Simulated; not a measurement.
**ZrH₄ (singlet): B2PLYP, PBE-QIDH, RPA-PBE over vertical spin and charge gaps and displaced geometries, def2-SVP**

Aim: run ZrH₄ (singlet) with these functionals over vertical spin and charge gaps and displaced geometries, and hold them against the top wave-function level at the same points.

The runs use an electronic-structure code, Gaussian basis; def2-SVP, all electrons in the functionals, frozen cores in the correlation of double hybrids and RPA.

The runs, in order: B2PLYP, PBE-QIDH, RPA-PBE, at charge 0, singlet; charge 0, triplet; charge 1, doublet; displaced geometry v1; displaced geometry v2 (not every functional at every point).

20 further runs of the same task are left out: 11 for a known fault of the program, 3 that didn't finish, 6 set aside as unsound or not needed. Runs told in other sessions of the task aren't counted.

**1. The geometry**

The geometry is a PBE0/def2-TZVP stationary point (not a proven minimum). No spin-orbit coupling is included. Elements past krypton take def2 core potentials.

5 atoms, charge 0, spin multiplicity 1.

Atoms are counted from 1 here; the program's logs count them from 0.

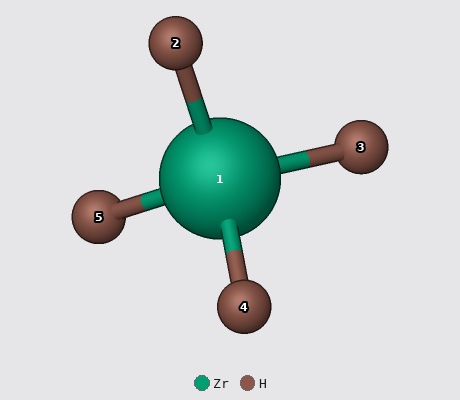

The structure; zirconium teal, hydrogen brown; atoms are numbered from 1 in the order of the file.

No dispersion term is added.

The geometry shown and the zero of energy belong to the point charge 0, singlet. The yardstick, RCCSDT(Q), and other wave-function levels (R restricted, U unrestricted, valence and pair active spaces) come from earlier runs.

**2. B2PLYP, charge 0, singlet**

File in.yaml:

```yaml
crystal:
  periodic: [false, false, false]
  atoms:
    - {symbol: Zr, position_ang: [0.000000, 0.000000, 0.000000]}
    - {symbol: H, position_ang: [1.062984, 1.066304, 1.064342]}
    - {symbol: H, position_ang: [-1.066778, -1.062111, 1.064739]}
    - {symbol: H, position_ang: [-1.062307, 1.062780, -1.068534]}
    - {symbol: H, position_ang: [1.066101, -1.066973, -1.060547]}
basis:
  gaussian: {orbitals: def2-SVP}
hamiltonian: {xc: {name: B2PLYP}}
correlation: {electrons: outside_noble_gas}
```

Command:

```
$ dft run in.yaml --threads 1 --pin off --events-out ev --progress --plain --max-ram 2393MiB
```

Log:

```text
Functional definition: B2PLYP
  name "B2PLYP"
  cite "Grimme, J. Chem. Phys. 124, 034108 (2006) doi:10.1063/1.2148954"
  cite "Becke, Phys. Rev. A 38, 3098 (1988) doi:10.1103/PhysRevA.38.3098"
  cite "Lee, Yang & Parr, Phys. Rev. B 37, 785 (1988) doi:10.1103/PhysRevB.37.785"
  parameter a = 0.53
  parameter c = 0.27
  exchange = (1 - a)*b88_x + a*exact_x
  correlation = (1 - c)*lyp_c + c*(mp2_os + mp2_ss)
542 factors; integrals over basis functions are off by at most 7.8e-4 eV
mean field evaluation 1: about -1335.8675 eV, gradient 1.4e1 eV
mean field evaluation 2: about -1335.8667 eV, gradient 1.4e1 eV
mean field evaluation 4: about -1336.7402 eV, gradient 7.6e-1 eV
mean field evaluation 8: about -1336.7433 eV, gradient 3.3e-3 eV
mean field -1336.74331276 eV, -49.1244106669 hartree, gradient 3.4e-6 eV, S^2 0.000000; 0 other end points of the search recorded, 0 dependent functions left out
4 core orbitals not correlated: weight in the atoms' cores, before any rotation towards them, 0.999 or more for the frozen orbitals, at most 0.000 for the correlated occupied ones
reference -1336.74349997 eV, -49.1244175466 hartree; 4, 4 occupied and 43, 43 virtual orbitals, 542 factors
second order -3.88455146 eV of doubles, -0.00000000 eV of singles
Total energy: -1337.79232886 eV, -49.1629612975 hartree
```

Run time: 1.8 s. Hardware: 1 thread of Arm Neoverse V1, shared host.

**3. B2PLYP, charge 0, triplet**

Edit in.yaml of step 2 so:

```diff
@@ -10,2 +10,3 @@
   gaussian: {orbitals: def2-SVP}
+magnetization: {spin_polarized: true, initial_magnetization: 2}
 hamiltonian: {xc: {name: B2PLYP}}
```

The command is unchanged.

Log:

```text
Functional definition: B2PLYP
  name "B2PLYP"
  cite "Grimme, J. Chem. Phys. 124, 034108 (2006) doi:10.1063/1.2148954"
  cite "Becke, Phys. Rev. A 38, 3098 (1988) doi:10.1103/PhysRevA.38.3098"
  cite "Lee, Yang & Parr, Phys. Rev. B 37, 785 (1988) doi:10.1103/PhysRevB.37.785"
  parameter a = 0.53
  parameter c = 0.27
  exchange = (1 - a)*b88_x + a*exact_x
  correlation = (1 - c)*lyp_c + c*(mp2_os + mp2_ss)
542 factors; integrals over basis functions are off by at most 7.8e-4 eV
mean field evaluation 1: about -1332.0559 eV, gradient 8.5e0 eV
mean field evaluation 2: about -1332.0568 eV, gradient 8.5e0 eV
mean field evaluation 4: about -1332.7833 eV, gradient 1.2e0 eV
mean field evaluation 8: about -1332.8258 eV, gradient 1.9e-1 eV
mean field evaluation 16: about -1332.8305 eV, gradient 3.5e-4 eV
mean field evaluation 32: about -1332.7858 eV, gradient 2.3e-1 eV
mean field evaluation 64: about -1332.7145 eV, gradient 5.4e-1 eV
mean field evaluation 96: about -1332.8291 eV, gradient 4.0e-2 eV
mean field -1332.83048054 eV, -48.9806167349 hartree, gradient 2.0e-6 eV, S^2 2.024325; 13 other end points of the search recorded, 0 dependent functions left out
4 core orbitals not correlated: weight in the atoms' cores, before any rotation towards them, 0.998 or more for the frozen orbitals, at most 0.002 for the correlated occupied ones
reference -1332.83065961 eV, -48.9806233156 hartree; 5, 3 occupied and 42, 44 virtual orbitals, 542 factors
second order -3.71922739 eV of doubles, -0.00000000 eV of singles
Total energy: -1333.83485100 eV, -49.0175266687 hartree
```

It took 18 s on 1 thread of Arm Neoverse V1, shared host.

From the report: ⟨S²⟩ of the determinant 2.024 (pure triplet: 2.00).

From charge 0, singlet: +381.8 kJ/mol.

**4. B2PLYP, charge 1, doublet**

Edit in.yaml of step 3 so:

```diff
@@ -10,3 +10,4 @@
   gaussian: {orbitals: def2-SVP}
-magnetization: {spin_polarized: true, initial_magnetization: 2}
+total_charge: 1
+magnetization: {spin_polarized: true, initial_magnetization: 1}
 hamiltonian: {xc: {name: B2PLYP}}
```

Launched as before.

Log:

```text
Functional definition: B2PLYP
  name "B2PLYP"
  cite "Grimme, J. Chem. Phys. 124, 034108 (2006) doi:10.1063/1.2148954"
  cite "Becke, Phys. Rev. A 38, 3098 (1988) doi:10.1103/PhysRevA.38.3098"
  cite "Lee, Yang & Parr, Phys. Rev. B 37, 785 (1988) doi:10.1103/PhysRevB.37.785"
  parameter a = 0.53
  parameter c = 0.27
  exchange = (1 - a)*b88_x + a*exact_x
  correlation = (1 - c)*lyp_c + c*(mp2_os + mp2_ss)
542 factors; integrals over basis functions are off by at most 7.8e-4 eV
mean field evaluation 1: about -1325.2247 eV, gradient 8.7e0 eV
mean field evaluation 2: about -1325.2230 eV, gradient 8.7e0 eV
mean field evaluation 4: about -1325.9551 eV, gradient 1.1e0 eV
mean field evaluation 8: about -1325.9774 eV, gradient 7.0e-2 eV
mean field evaluation 16: about -1325.9776 eV, gradient 2.4e-4 eV
mean field evaluation 32: about -1325.9776 eV, gradient 1.8e-5 eV
mean field evaluation 64: about -1325.9708 eV, gradient 1.3e-1 eV
mean field evaluation 96: about -1325.9720 eV, gradient 1.2e-1 eV
mean field evaluation 128: about -1325.5958 eV, gradient 5.5e0 eV
mean field evaluation 160: about -1325.9239 eV, gradient 2.3e0 eV
mean field -1325.97762819 eV, -48.7287790562 hartree, gradient 1.2e-6 eV, S^2 0.789099; 18 other end points of the search recorded, 0 dependent functions left out
4 core orbitals not correlated: weight in the atoms' cores, before any rotation towards them, 0.998 or more for the frozen orbitals, at most 0.001 for the correlated occupied ones
reference -1325.97778915 eV, -48.7287849711 hartree; 4, 3 occupied and 43, 44 virtual orbitals, 542 factors
second order -3.50386001 eV of doubles, -0.00000000 eV of singles
Total energy: -1326.92383135 eV, -48.7635513808 hartree
```

Run time: 31 s. Hardware: 1 thread of Arm Neoverse V1, shared host.

From the report: ⟨S²⟩ of the determinant 0.789 (pure doublet: 0.75).

From charge 0, singlet: +1048.7 kJ/mol.

**5. B2PLYP, displaced geometry v1**

File in.yaml:

```yaml
crystal:
  periodic: [false, false, false]
  atoms:
    - {symbol: Zr, position_ang: [0.001136, -0.000041, 0.001739]}
    - {symbol: H, position_ang: [1.063287, 1.050120, 1.054928]}
    - {symbol: H, position_ang: [-1.018511, -1.018985, 1.012712]}
    - {symbol: H, position_ang: [-1.116817, 1.043092, -1.090759]}
    - {symbol: H, position_ang: [0.969207, -1.070482, -1.134261]}
basis:
  gaussian: {orbitals: def2-SVP}
hamiltonian: {xc: {name: B2PLYP}}
correlation: {electrons: outside_noble_gas}
```

The command is unchanged.

Log:

```text
Functional definition: B2PLYP
  name "B2PLYP"
  cite "Grimme, J. Chem. Phys. 124, 034108 (2006) doi:10.1063/1.2148954"
  cite "Becke, Phys. Rev. A 38, 3098 (1988) doi:10.1103/PhysRevA.38.3098"
  cite "Lee, Yang & Parr, Phys. Rev. B 37, 785 (1988) doi:10.1103/PhysRevB.37.785"
  parameter a = 0.53
  parameter c = 0.27
  exchange = (1 - a)*b88_x + a*exact_x
  correlation = (1 - c)*lyp_c + c*(mp2_os + mp2_ss)
542 factors; integrals over basis functions are off by at most 6.6e-4 eV
mean field evaluation 1: about -1335.8610 eV, gradient 1.4e1 eV
mean field evaluation 2: about -1335.8604 eV, gradient 1.4e1 eV
mean field evaluation 4: about -1336.6768 eV, gradient 8.1e-1 eV
mean field evaluation 8: about -1336.6803 eV, gradient 1.0e-2 eV
mean field evaluation 16: about -1336.6803 eV, gradient 2.5e-6 eV
mean field -1336.68032281 eV, -49.1220958289 hartree, gradient 2.5e-6 eV, S^2 0.000000; 0 other end points of the search recorded, 0 dependent functions left out
4 core orbitals not correlated: weight in the atoms' cores, before any rotation towards them, 0.999 or more for the frozen orbitals, at most 0.001 for the correlated occupied ones
reference -1336.68050995 eV, -49.1221027060 hartree; 4, 4 occupied and 43, 43 virtual orbitals, 542 factors
second order -3.88313127 eV of doubles, -0.00000000 eV of singles
Total energy: -1337.72895539 eV, -49.1606323654 hartree
```

Wall time 1.7 s (1 thread of Arm Neoverse V1, shared host).

From charge 0, singlet: +6.1 kJ/mol.

**6. B2PLYP, displaced geometry v2**

File in.yaml:

```yaml
crystal:
  periodic: [false, false, false]
  atoms:
    - {symbol: Zr, position_ang: [0.003878, 0.002047, 0.000472]}
    - {symbol: H, position_ang: [0.901988, 1.076725, 1.076408]}
    - {symbol: H, position_ang: [-1.151154, -1.084114, 1.068625]}
    - {symbol: H, position_ang: [-1.063574, 0.985507, -1.046434]}
    - {symbol: H, position_ang: [0.961775, -1.163379, -1.141330]}
basis:
  gaussian: {orbitals: def2-SVP}
hamiltonian: {xc: {name: B2PLYP}}
correlation: {electrons: outside_noble_gas}
```

Same command.

Log:

```text
Functional definition: B2PLYP
  name "B2PLYP"
  cite "Grimme, J. Chem. Phys. 124, 034108 (2006) doi:10.1063/1.2148954"
  cite "Becke, Phys. Rev. A 38, 3098 (1988) doi:10.1103/PhysRevA.38.3098"
  cite "Lee, Yang & Parr, Phys. Rev. B 37, 785 (1988) doi:10.1103/PhysRevB.37.785"
  parameter a = 0.53
  parameter c = 0.27
  exchange = (1 - a)*b88_x + a*exact_x
  correlation = (1 - c)*lyp_c + c*(mp2_os + mp2_ss)
542 factors; integrals over basis functions are off by at most 6.8e-4 eV
mean field evaluation 1: about -1335.7377 eV, gradient 1.4e1 eV
mean field evaluation 2: about -1335.7369 eV, gradient 1.4e1 eV
mean field evaluation 4: about -1336.6117 eV, gradient 8.0e-1 eV
mean field evaluation 8: about -1336.6154 eV, gradient 1.2e-2 eV
mean field evaluation 16: about -1336.6154 eV, gradient 5.1e-6 eV
mean field -1336.61542162 eV, -49.1197107540 hartree, gradient 5.1e-6 eV, S^2 0.000000; 0 other end points of the search recorded, 0 dependent functions left out
4 core orbitals not correlated: weight in the atoms' cores, before any rotation towards them, 0.999 or more for the frozen orbitals, at most 0.001 for the correlated occupied ones
reference -1336.61560882 eV, -49.1197176334 hartree; 4, 4 occupied and 43, 43 virtual orbitals, 542 factors
second order -3.89136911 eV of doubles, -0.00000000 eV of singles
Total energy: -1337.66627848 eV, -49.1583290313 hartree
```

It took 1.7 s on 1 thread of Arm Neoverse V1, shared host.

From charge 0, singlet: +12.2 kJ/mol.

**7. PBE-QIDH, charge 0, singlet**

File in.yaml:

```yaml
crystal:
  periodic: [false, false, false]
  atoms:
    - {symbol: Zr, position_ang: [0.000000, 0.000000, 0.000000]}
    - {symbol: H, position_ang: [1.062984, 1.066304, 1.064342]}
    - {symbol: H, position_ang: [-1.066778, -1.062111, 1.064739]}
    - {symbol: H, position_ang: [-1.062307, 1.062780, -1.068534]}
    - {symbol: H, position_ang: [1.066101, -1.066973, -1.060547]}
basis:
  gaussian: {orbitals: def2-SVP}
hamiltonian: {xc: {name: PBE-QIDH}}
correlation: {electrons: outside_noble_gas}
```

Same command.

Log:

```text
Functional definition: PBE-QIDH
  name "PBE-QIDH"
  cite "Brémond, Sancho-García, Pérez-Jiménez & Adamo, J. Chem. Phys. 141, 031101 (2014) doi:10.1063/1.4890314"
  cite "Perdew, Burke & Ernzerhof, Phys. Rev. Lett. 77, 3865 (1996) doi:10.1103/PhysRevLett.77.3865"
  parameter a = 3^(-1/3)
  parameter c = 1/3
  exchange = (1 - a)*pbe_x + a*exact_x
  correlation = (1 - c)*pbe_c + c*(mp2_os + mp2_ss)
542 factors; integrals over basis functions are off by at most 7.8e-4 eV
mean field evaluation 1: about -1335.6700 eV, gradient 1.4e1 eV
mean field evaluation 2: about -1335.6700 eV, gradient 1.4e1 eV
mean field evaluation 4: about -1336.5987 eV, gradient 8.3e-1 eV
mean field evaluation 8: about -1336.6037 eV, gradient 2.1e-3 eV
mean field -1336.60369357 eV, -49.1192797561 hartree, gradient 5.8e-6 eV, S^2 0.000000; 0 other end points of the search recorded, 0 dependent functions left out
4 core orbitals not correlated: weight in the atoms' cores, before any rotation towards them, 0.999 or more for the frozen orbitals, at most 0.001 for the correlated occupied ones
reference -1336.60371674 eV, -49.1192806078 hartree; 4, 4 occupied and 43, 43 virtual orbitals, 542 factors
second order -3.50425005 eV of doubles, -0.00000000 eV of singles
Total energy: -1337.77180010 eV, -49.1622068792 hartree
```

Run time: 1.7 s. Hardware: 1 thread of Arm Neoverse V1, shared host.

(Part 1 of 2 ends here.)
